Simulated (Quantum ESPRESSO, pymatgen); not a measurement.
# The cell of YPt₃ by four functionals, against the measured one

YPt₃ in the cubic space group Pm3̄m, with a = 4.069 Å, as measured (Journal of Solid State Chemistry 7, 40 (1973)). The cell and the atoms were relaxed at zero pressure with four functionals in Quantum ESPRESSO.

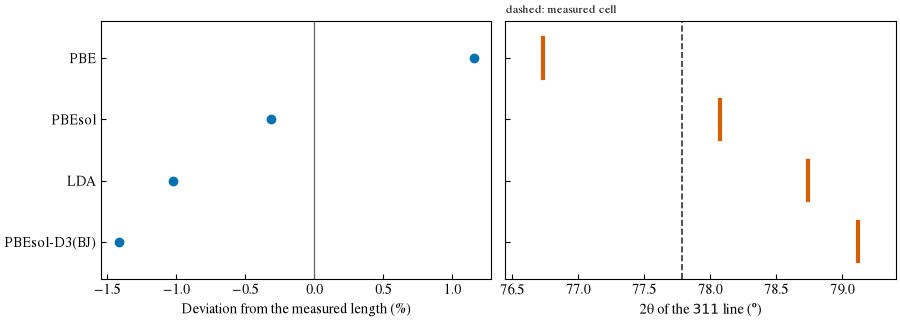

PBEsol comes closest to the measured volume (−0.9 %); PBEsol-D3(BJ) gives the smallest cell (−4.2 %) and PBE the largest (+3.5 %). LDA, PBEsol and PBE follow in their usual order: LDA binds most strongly, PBE least. The dispersion correction in PBEsol-D3(BJ) makes the cell's volume 3.3 % smaller than with PBEsol alone. In a powder pattern that matters: with Cu Kα₁ radiation (1.5406 Å) the (311) line stands at 77.78° for the measured cell and between 76.73° and 79.12° for the computed ones, a smaller cell giving the larger angle. The computed cells leave out thermal expansion and zero-point motion, which usually make a real cell slightly larger; the temperature of the measurement isn't recorded.

| functional | a (Å) | volume (%) |
| --- | --- | --- |
| measured | 4.069 |  |
| PBEsol-D3(BJ) | 4.011 | −4.2 |
| LDA | 4.027 | −3.0 |
| PBEsol | 4.056 | −0.9 |
| PBE | 4.116 | +3.5 |

Measured cost of the runs behind these results (YPt3), on shared hosts:

| program | run | level | atoms | k-mesh | cutoff | hardware | wall time |
| --- | --- | --- | --- | --- | --- | --- | --- |
| pymatgen | X-ray powder pattern | – | – | – | – | 4 threads of Arm Neoverse V1 | 1.6 s |
| Quantum ESPRESSO's pw.x | cell relaxation | PBE | 4 | 8×8×8 | 544.2 eV | 4 MPI ranks of Arm Neoverse V1 | 39 s |
| Quantum ESPRESSO's pw.x | cell relaxation | PBEsol-D3(BJ) | 4 | 8×8×8 | 544.2 eV | 4 MPI ranks of Arm Neoverse V1 | 41 s |
| Quantum ESPRESSO's pw.x | cell relaxation | LDA | 4 | 8×8×8 | 544.2 eV | 4 MPI ranks of Arm Neoverse V1 | 39 s |
| Quantum ESPRESSO's pw.x | cell relaxation | PBEsol | 4 | 8×8×8 | 544.2 eV | 4 MPI ranks of Arm Neoverse V1 | 37 s |

[This study's Quantum ESPRESSO runs used version 7.5.]
